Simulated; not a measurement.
## Geometry relaxation, with input and output: GdSnPd (part 1 of 4)

The run: geometry relaxation of GdSnPd (12 atoms in the cell). Method and program: DFT r2SCAN, scalar-relativistic, plane waves, PAW, spin-polarised.

The structure derives from an entry of the Crystallography Open Database. Figures and captions count atoms from 1; the log counts them from 0 in places.

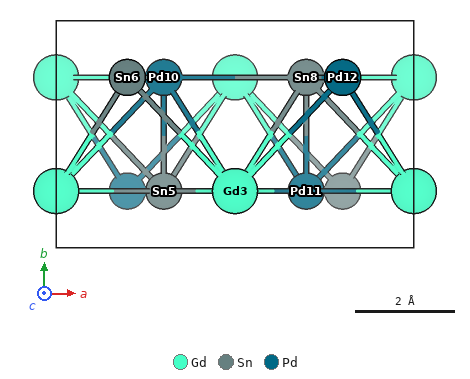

The input geometry (ball-and-stick view of the cell of the calculation, along the c axis; atoms are numbered from 1 in the order of the input). An atom can appear more than once, as a periodic image.

## Key numbers

```tsv
quantity	value
outcome	converged
space group (tolerance 0.01 Å)	Pnma (62)
electrons treated	200
free energy	−89493.7583 eV
Fermi energy	14.905 eV
gap on the k-point mesh	none (metallic)
net moment of the cell	28.87 μB
integrated absolute moment	29.38 μB
pressure	0.01 GPa
final volume	269.68 Å³
largest force (length of the vector) at the end	0.002 eV/Å
final cell	a = 7.301 Å, b = 4.659 Å, c = 7.928 Å, α = 90.00°, β = 90.00°, γ = 90.00°
hardware	8 threads of Arm Neoverse V2, 24 GiB of memory available, shared host
wall time	8.9 min (CPU time 70 min)
peak memory	4.6 GiB
```

## Notes

The electronic state found may not be the lowest one.

## Input
```yaml
crystal:
  lattice:
    - [7.27810009, 0.0, 0.0]
    - [0.0, 4.62330924, 0.0]
    - [0.0, 0.0, 7.95132936]
  atoms:
    - { symbol: Gd, position: [0.0, 0.25, 0.7], spin: 7.8 }
    - { symbol: Gd, position: [0.5, 0.75, 0.2], spin: 7.8 }
    - { symbol: Gd, position: [0.5, 0.25, 0.8], spin: 7.8 }
    - { symbol: Gd, position: [0.0, 0.75, 0.3], spin: 7.8 }
    - { symbol: Sn, position: [0.301, 0.25, 0.41] }
    - { symbol: Sn, position: [0.199, 0.75, 0.91] }
    - { symbol: Sn, position: [0.801, 0.25, 0.09] }
    - { symbol: Sn, position: [0.699, 0.75, 0.59] }
    - { symbol: Pd, position: [0.199, 0.25, 0.09] }
    - { symbol: Pd, position: [0.301, 0.75, 0.59] }
    - { symbol: Pd, position: [0.699, 0.25, 0.41] }
    - { symbol: Pd, position: [0.801, 0.75, 0.91] }
basis:
  ecutwfc: 500
kpoints:
  mp_grid: { grid: [4, 8, 4] }
hamiltonian:
  xc: r2scan
scf:
  occupations: { method: gaussian, width: 0.05 }
  lower_state_search: "off"
output:
  forces: true
  stress: true
  eigenvalues: true
  populations: true
  hubbard: { sites: [{ species: Gd, l: f }] }
magnetization:
  spin_polarized: true
relax:
  adjacent_minimum: "off"
  f_tol: 0.005
  max_steps: 80
  cell: { stress_tol: 0.05 }
```

Command:
```bash
dft run input.yaml --threads 8 --pin off --max-ram 14336MiB --backend cpu --events-out ev --progress --plain --runs-dir out
```

## The program's output
```
Gd: projections on atomic orbitals take those of the free atom [Kr 4d10] 4f7 5s2 5p6 5d1 6s2, of charge +0.00 (hamiltonian.pseudopotentials.projection_atoms); the dataset's partial waves leave at most 2.5e-4 of an orbital's norm unspanned inside its sphere
Engine: dft, aarch64-unknown-linux-gnu
Pseudopotentials: kind: paw
Pseudopotential: Gd, paw, valence charge 18, recommended cutoff 500 eV (meta_gga), Gd.paw
Pseudopotential: Sn, paw, valence charge 14, recommended cutoff 500 eV (meta_gga), Sn.paw
Pseudopotential: Pd, paw, valence charge 18, recommended cutoff 500 eV (meta_gga), Pd.paw
Functional definition: r2SCAN
  parameter k0 = 0.174
  parameter k1 = 0.065
  parameter a1 = 4.9479
  exchange = r2scan_x(k0 = k0, k1 = k1, a1 = a1)
  correlation = r2scan_c
Crystal: 12 atoms, lattice volume = 267.554 Å³
Basis set: ecut = 500 eV, 6831 PW (Γ), exchange–correlation on 216×144×240 points (64 copies of the dense FFT grid, shifted against one another)
Bands: 139, of which v1, the nominal top of the filled ones, is band 100 counted from 1 (99 counted from 0)
Symmetry: 8 space group operations
Space group: Pnma (ITA 62), of the structure as read, at distance tolerance 6.4e-5 Å
Magnetic group: BNS 62.441 (UNI 539), of the structure as read, at distance tolerance 6.4e-5 Å
k-points: 45 of 128
Non-local potential: Gd, projectors of the file, l = 0: 3, l = 1: 2, l = 2: 2, l = 3: 3
Non-local potential: Sn, projectors of the file, l = 0: 2, l = 1: 2, l = 2: 2, l = 3: 2
Non-local potential: Pd, projectors of the file, l = 0: 2, l = 1: 2, l = 2: 2, l = 3: 1
PAW form: soft (Blöchl's): semilocal exchange-correlation on the pseudo side does not see the compensation charge
PAW frozen core: Gd, regenerated for the run's functional (the file was generated under x = pbe(κ = 0.804, μ = 0.2195149727645171), c = pbe(β = 0.06672455060314922))
PAW frozen core: Sn, regenerated for the run's functional (the file was generated under x = pbe(κ = 0.804, μ = 0.2195149727645171), c = pbe(β = 0.06672455060314922))
PAW frozen core: Pd, regenerated for the run's functional (the file was generated under x = pbe(κ = 0.804, μ = 0.2195149727645171), c = pbe(β = 0.06672455060314922))
PAW one-centre angular grid: Gd, 2702 points (default); XC on 224 Gauss nodes
PAW one-centre angular grid: Sn, 590 points (default); XC on 249 of its mesh's 2787 points in the sphere
PAW one-centre angular grid: Pd, 590 points (default); XC on 160 Gauss nodes
Initial density: superposition of atomic densities (chi_scale 0.1, normalization cell, long waves kept (reshape's long-wave potential 0.00 eV rms))
Starting moments: Σ|m| = 31.2 μB on 4 of 12 sites
Initial wavefunctions: pseudopotential atomic-orbital guess
Functional: x = r2scan, c = r2scan; τ floored in thin density (d = 2e-4 eV/Å³)
SCF iter   1: F=-86021.968275 eV  HF=-89612.057531 eV  |F-HF|=3.59e3  |Δ(HF+E_count)|=         —  Δρ=6.39e-1 (↑3.02e-1 ↓6.39e-1)  dr2=3.48e3  dr2_τ=1.53e1  dr2_m=1.20e2  M=6.911 μB ∫|m|=7.702 μB  β_m=0.30  ethr=3.10e-3  ⟨swp⟩=6.0  Hψ=45410  notcnv=0  defer=6
preconditioner: auto → Kerker (q_TF=auto, 2.599 Å⁻¹)  [metal: Δε(μ)=0.005 eV  Ē_g=14.334 eV  σ=0.050 eV  W_gap=0.05  n_scr=74 (ndim 8)  ℏωp=28.7 eV  f_vac=0.000  D(μ)=9.55/eV (n_scr^D=72)]
spin=Collinear: Kerker preconditioning applied to the charge; magnetization (m = ρ↑ − ρ↓) channel mixes plain (no charge-response kernel on spin).
SCF iter   2: F=-87005.935537 eV  HF=-89931.669244 eV  |F-HF|=2.93e3  |Δ(HF+E_count)|=    3.20e2  Δρ=6.30e-1 (↑6.30e-1 ↓3.53e-1)  dr2=2.56e3  dr2_τ=1.89e1  dr2_m=5.65e1  M=3.970 μB ∫|m|=4.279 μB  β_m=0.30  ethr=3.10e-3  ⟨swp⟩=10.6  Hψ=42056  notcnv=0  defer=1919  κ⁻¹=1.0e0(r=1)
SCF iter   3: F=-89071.514714 eV  HF=-89486.719908 eV  |F-HF|=4.15e2  |Δ(HF+E_count)|=    4.45e2  Δρ=3.15e-1 (↑7.12e-2 ↓3.15e-1)  dr2=3.52e2  dr2_τ=5.67e0  dr2_m=4.41e1  M=20.694 μB ∫|m|=21.165 μB  β_m=1.00  ethr=3.10e-3  ⟨swp⟩=5.3  Hψ=36790  notcnv=0  defer=1677  κ⁻¹=8.9e-3(r=2)
SCF iter   4: F=-87554.173003 eV  HF=-89496.033834 eV  |F-HF|=1.94e3  |Δ(HF+E_count)|=    9.31e0  Δρ=5.51e-1 (↑1.80e-1 ↓5.51e-1)  dr2=1.64e3  dr2_τ=3.08e0  dr2_m=9.14e1  M=3.447 μB ∫|m|=4.532 μB  β_m=0.30  ethr=3.10e-3  ⟨swp⟩=5.5  Hψ=39091  notcnv=0  defer=1587  κ⁻¹=1.2e-4(r=3)
SCF iter   5: F=-87770.990168 eV  HF=-89552.714018 eV  |F-HF|=1.78e3  |Δ(HF+E_count)|=    5.67e1  Δρ=4.84e-1 (↑4.84e-1 ↓2.77e-1)  dr2=1.55e3  dr2_τ=4.43e0  dr2_m=2.77e1  M=5.953 μB ∫|m|=6.237 μB  β_m=0.30  ethr=3.10e-3  ⟨swp⟩=10.0  Hψ=41757  notcnv=0  defer=2363  κ⁻¹=2.1e-5(r=4)
SCF iter   6: F=-89055.650929 eV  HF=-89482.868398 eV  |F-HF|=4.27e2  |Δ(HF+E_count)|=    6.98e1  Δρ=2.65e-1 (↑2.65e-1 ↓1.10e-1)  dr2=3.57e2  dr2_τ=3.96e0  dr2_m=1.67e1  M=14.774 μB ∫|m|=14.921 μB  β_m=1.00  ethr=3.10e-3  ⟨swp⟩=5.1  Hψ=32169  notcnv=0  defer=1865  κ⁻¹=1.4e-5(r=5)
SCF iter   7: F=-89481.826585 eV  HF=-89473.029193 eV  |F-HF|=8.80e0  |Δ(HF+E_count)|=    9.84e0  Δρ=2.29e-1 (↑2.29e-1 ↓2.14e-1)  dr2=1.52e1  dr2_τ=5.80e-1  dr2_m=1.18e2  M=26.958 μB ∫|m|=27.135 μB  β_m=1.00  ethr=3.10e-3  ⟨swp⟩=3.7  Hψ=25403  notcnv=0  defer=1827  κ⁻¹=1.2e-5(r=6)
SCF iter   8: F=-89476.344596 eV  HF=-89450.548108 eV  |F-HF|=2.58e1  |Δ(HF+E_count)|=    2.25e1  Δρ=4.95e-2 (↑2.78e-2 ↓4.95e-2)  dr2=1.78e1  dr2_τ=3.81e-1  dr2_m=2.06e0  M=28.584 μB ∫|m|=28.910 μB  β_m=1.00  ethr=3.10e-3  ⟨swp⟩=3.5  Hψ=29635  notcnv=0  defer=1741  κ⁻¹=1.2e-6(r=7)
SCF iter   9: F=-89481.268688 eV  HF=-89464.042904 eV  |F-HF|=1.72e1  |Δ(HF+E_count)|=    1.35e1  Δρ=2.44e-2 (↑2.25e-2 ↓2.44e-2)  dr2=1.31e1  dr2_τ=1.35e-2  dr2_m=1.01e-2  M=28.782 μB ∫|m|=29.153 μB  β_m=1.20  ethr=3.10e-3  ⟨swp⟩=2.6  Hψ=16818  notcnv=0  defer=1741
Mixer restart at iter 9: flushing history
spin-set hold released at iteration 9 (site moments contracting): the magnetisation degrees of freedom join the quasi-Newton model from the next iteration; the mixer history was flushed
SCF iter  10: F=-89489.567016 eV  HF=-89476.573803 eV  |F-HF|=1.30e1  |Δ(HF+E_count)|=    1.25e1  Δρ=1.19e-2 (↑1.19e-2 ↓1.18e-2)  dr2=4.12e0  dr2_τ=3.12e-2  dr2_m=4.00e-3  M=28.844 μB ∫|m|=29.239 μB  β_m=1.20  ethr=3.10e-3  ⟨swp⟩=3.1  Hψ=24059  notcnv=0  defer=1717  κ⁻¹=1.0e0(r=1)
SCF iter  11: F=-89493.068104 eV  HF=-89490.111212 eV  |F-HF|=2.96e0  |Δ(HF+E_count)|=    1.35e1  Δρ=8.44e-3 (↑7.33e-3 ↓8.44e-3)  dr2=7.77e-1  dr2_τ=1.88e-2  dr2_m=1.57e-2  M=28.889 μB ∫|m|=29.286 μB  β_m=1.20  ethr=2.06e-3  ⟨swp⟩=2.8  Hψ=24344  notcnv=0  defer=1724  κ⁻¹=1.7e-2(r=2)
SCF iter  12: F=-89493.498216 eV  HF=-89493.553162 eV  |F-HF|=5.49e-2  |Δ(HF+E_count)|=    3.44e0  Δρ=3.80e-3 (↑3.65e-3 ↓3.80e-3)  dr2=2.60e-1  dr2_τ=1.51e-3  dr2_m=8.94e-4  M=28.952 μB ∫|m|=29.330 μB  β_m=1.20  ethr=3.89e-4  ⟨swp⟩=3.9  Hψ=25171  notcnv=0  defer=1713  κ⁻¹=9.0e-3(r=3)
SCF iter  13: F=-89493.524327 eV  HF=-89492.934530 eV  |F-HF|=5.90e-1  |Δ(HF+E_count)|=   6.19e-1  Δρ=1.79e-3 (↑1.79e-3 ↓1.73e-3)  dr2=2.45e-2  dr2_τ=2.35e-3  dr2_m=5.72e-4  M=29.014 μB ∫|m|=29.386 μB  β_m=1.20  ethr=1.30e-4  ⟨swp⟩=3.7  Hψ=22592  notcnv=0  defer=1713  κ⁻¹=2.2e-3(r=4)
SCF iter  14: F=-89493.582524 eV  HF=-89493.358970 eV  |F-HF|=2.24e-1  |Δ(HF+E_count)|=   4.24e-1  Δρ=1.37e-3 (↑1.37e-3 ↓1.07e-3)  dr2=7.26e-3  dr2_τ=5.26e-4  dr2_m=5.69e-4  M=29.012 μB ∫|m|=29.389 μB  β_m=1.20  ethr=1.23e-5  ⟨swp⟩=2.8  Hψ=23973  notcnv=0  defer=1711  κ⁻¹=8.3e-4(r=5)
SCF iter  15: F=-89493.599960 eV  HF=-89493.547444 eV  |F-HF|=5.25e-2  |Δ(HF+E_count)|=   1.88e-1  Δρ=9.66e-4 (↑9.66e-4 ↓7.36e-4)  dr2=4.54e-3  dr2_τ=1.54e-4  dr2_m=1.61e-4  M=29.005 μB ∫|m|=29.388 μB  β_m=1.20  ethr=3.63e-6  ⟨swp⟩=2.5  Hψ=21041  notcnv=0  defer=1711  κ⁻¹=6.0e-5(r=6)
SCF iter  16: F=-89493.604108 eV  HF=-89493.602995 eV  |F-HF|=1.11e-3  |Δ(HF+E_count)|=   5.56e-2  Δρ=2.05e-4 (↑2.05e-4 ↓1.86e-4)  dr2=4.00e-4  dr2_τ=1.25e-5  dr2_m=3.87e-6  M=28.997 μB ∫|m|=29.387 μB  β_m=1.20  ethr=2.27e-6  ⟨swp⟩=2.4  Hψ=21635  notcnv=0  defer=1711  κ⁻¹=1.6e-5(r=7)
SCF iter  17: F=-89493.604627 eV  HF=-89493.603841 eV  |F-HF|=7.85e-4  |Δ(HF+E_count)|=   8.46e-4  Δρ=1.33e-4 (↑1.33e-4 ↓1.27e-4)  dr2=1.86e-4  dr2_τ=4.57e-6  dr2_m=3.82e-7  M=28.998 μB ∫|m|=29.387 μB  β_m=1.20  ethr=2.00e-7  ⟨swp⟩=2.0  Hψ=18715  notcnv=0  defer=1711  κ⁻¹=3.2e-6(r=8)
SCF iter  18: F=-89493.604956 eV  HF=-89493.605092 eV  |F-HF|=1.36e-4  |Δ(HF+E_count)|=   1.25e-3  Δρ=6.64e-5 (↑6.04e-5 ↓6.64e-5)  dr2=3.77e-5  dr2_τ=2.57e-7  dr2_m=4.95e-7  M=28.997 μB ∫|m|=29.384 μB  β_m=1.20  ethr=9.31e-8  ⟨swp⟩=2.2  Hψ=21393  notcnv=0  defer=1711  κ⁻¹=3.2e-6(r=8)
SCF iter  19: F=-89493.605009 eV  HF=-89493.605258 eV  |F-HF|=2.49e-4  |Δ(HF+E_count)|=   1.66e-4  Δρ=7.86e-5 (↑7.86e-5 ↓6.95e-5)  dr2=3.70e-5  dr2_τ=9.57e-7  dr2_m=1.49e-7  M=28.998 μB ∫|m|=29.384 μB  β_m=1.20  ethr=1.89e-8  ⟨swp⟩=2.0  Hψ=19290  notcnv=0  defer=1711  κ⁻¹=4.6e-6(r=8)
SCF iter  20: F=-89493.605065 eV  HF=-89493.604968 eV  |F-HF|=9.74e-5  |Δ(HF+E_count)|=   2.90e-4  Δρ=3.16e-5 (↑2.92e-5 ↓3.16e-5)  dr2=7.26e-6  dr2_τ=1.08e-7  dr2_m=2.82e-8  M=28.998 μB ∫|m|=29.385 μB  β_m=1.20  ethr=1.85e-8  ⟨swp⟩=2.0  Hψ=18360  notcnv=0  defer=1711  κ⁻¹=4.1e-6(r=8)
SCF iter  21: F=-89493.605079 eV  HF=-89493.605111 eV  |F-HF|=3.15e-5  |Δ(HF+E_count)|=   1.43e-4  Δρ=1.36e-5 (↑1.18e-5 ↓1.36e-5)  dr2=1.10e-6  dr2_τ=7.51e-8  dr2_m=1.77e-8  M=28.998 μB ∫|m|=29.385 μB  β_m=1.20  ethr=3.63e-9  ⟨swp⟩=2.5  Hψ=19572  notcnv=0  defer=1711  κ⁻¹=1.7e-5(r=8)
SCF iter  22: F=-89493.605081 eV  HF=-89493.605084 eV  |F-HF|=3.00e-6  |Δ(HF+E_count)|=   2.61e-5  Δρ=8.81e-6 (↑7.57e-6 ↓8.81e-6)  dr2=5.45e-7  dr2_τ=1.92e-8  dr2_m=5.54e-9  M=28.998 μB ∫|m|=29.385 μB  β_m=1.20  ethr=5.49e-10  ⟨swp⟩=2.0  Hψ=18397  notcnv=0  defer=1711  κ⁻¹=1.9e-5(r=8)
SCF iter  23: F=-89493.605082 eV  HF=-89493.605085 eV  |F-HF|=3.51e-6  |Δ(HF+E_count)|=   1.03e-6  Δρ=3.91e-6 (↑3.73e-6 ↓3.91e-6)  dr2=1.34e-7  dr2_τ=5.40e-9  dr2_m=3.35e-9  M=28.998 μB ∫|m|=29.384 μB  β_m=1.20  ethr=2.72e-10  ⟨swp⟩=2.5  Hψ=19534  notcnv=0  defer=1711  κ⁻¹=6.5e-6(r=8)
SCF iter  24: F=-89493.605082 eV  HF=-89493.605084 eV  |F-HF|=1.51e-6  |Δ(HF+E_count)|=   1.83e-6  Δρ=2.53e-6 (↑2.53e-6 ↓2.31e-6)  dr2=5.11e-8  dr2_τ=4.02e-9  dr2_m=1.16e-9  M=28.998 μB ∫|m|=29.384 μB  β_m=1.20  ethr=5.00e-11  ⟨swp⟩=14.8  Hψ=64764  notcnv=0  κ⁻¹=6.5e-5(r=8)
SCF iter  25: F=-89493.605082 eV  HF=-89493.605082 eV  |F-HF|=5.42e-8  |Δ(HF+E_count)|=   1.29e-6  Δρ=1.02e-6 (↑8.38e-7 ↓1.02e-6)  dr2=6.45e-9  dr2_τ=1.58e-10  dr2_m=7.76e-10  M=28.998 μB ∫|m|=29.385 μB  β_m=1.20  ethr=2.55e-11  ⟨swp⟩=5.0  Hψ=44976  notcnv=0  κ⁻¹=1.5e-5(r=8)
SCF iter  26: F=-89493.605082 eV  HF=-89493.605082 eV  |F-HF|=2.73e-8  |Δ(HF+E_count)|=   1.74e-8  Δρ=6.99e-7 (↑6.08e-7 ↓6.99e-7)  dr2=3.40e-9  dr2_τ=7.37e-11  dr2_m=9.66e-11  M=28.998 μB ∫|m|=29.385 μB  ethr=3.22e-12  ⟨swp⟩=3.0  Hψ=28166  notcnv=0
SCF 1 converged in 26 iterations: F = -89493.605082 eV  dr2 = 3.40e-9
  greatest PAW one-centre occupation: 1.003 electrons in one spin orbital (limit 2), on the Pd atom at site 11 (counted from 0), in its partial waves of l = 0
relax step   1: F+E_penalty+E_count = -89493.60508225 eV  Δ(F+E_penalty+E_count) = +0.000e0 eV  max|allowed force component| = 4.586e-1 eV/Å  Δτ_max = 0.0000 Å  P = +0.802 GPa  Ω = 267.554 Å³  (26 SCF iters, dr2 threshold 1.00e-7 eV, accepted)
Crystal: 12 atoms, lattice volume = 272.171 Å³
Basis set: ecut = 500 eV, 6919 PW (Γ), exchange–correlation on 216×144×240 points (64 copies of the dense FFT grid, shifted against one another)
Initial density: handed on by an earlier stage of this run
Starting moments: Σ|m| = 31.2 μB on 4 of 12 sites; this step starts from the density that it was given
Initial wavefunctions: those handed on with the density
iter 1 solved again at ethr=7.10e-4 eV; its pass at ethr=3.10e-3 eV (dr2=1.42e0 eV) is discarded
```
